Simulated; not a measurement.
# MgS: thermopower of holes and electrons

MgS in the hexagonal space group P6₃mc; a = 3.985 Å and c = 6.359 Å. Bands from the unnamed code (r²SCAN, 15 × 15 × 8 k-points) were interpolated to a fine mesh. Transport follows from them with one relaxation time τ for all states and with bands that stay as they are when carriers are added. The cell was relaxed with LDA.

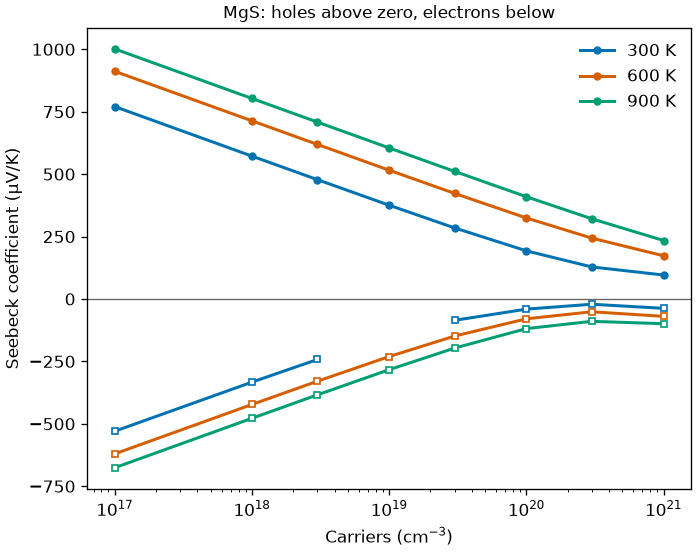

At 300 K and 10²⁰ carriers per cm³, S is 193 µV/K for holes and −41 µV/K for electrons. The larger value goes with the band edge that holds more states: the density-of-states masses at 300 K are 1.6 m_e for holes and 0.29 m_e for electrons, all valleys counted. At every doping shown |S| is larger at 900 K than at 300 K. Points that the mesh of k-points doesn't resolve are missing. MgS normally takes another structure (Fm3̄m).

Unless a measurement is named, the values are calculated.

Wall times in the study that this comes from, which may hold more runs than are used here (unnamed code, r2SCAN, MgS, 4 atoms, k-mesh 6×6×4, cutoff 500 eV), all on 2 threads of Arm Neoverse V1, shared host:

| run | dense mesh | runs | wall time |
| --- | --- | --- | --- |
| SCF | – | 1 | 5.2 s |
| SCF, dense-mesh levels and bands, from a saved state | 15×15×8 | 1 | 30 s |
| SCF and states at listed k-points, from a saved state | – | 3 | 7 to 36 s each |
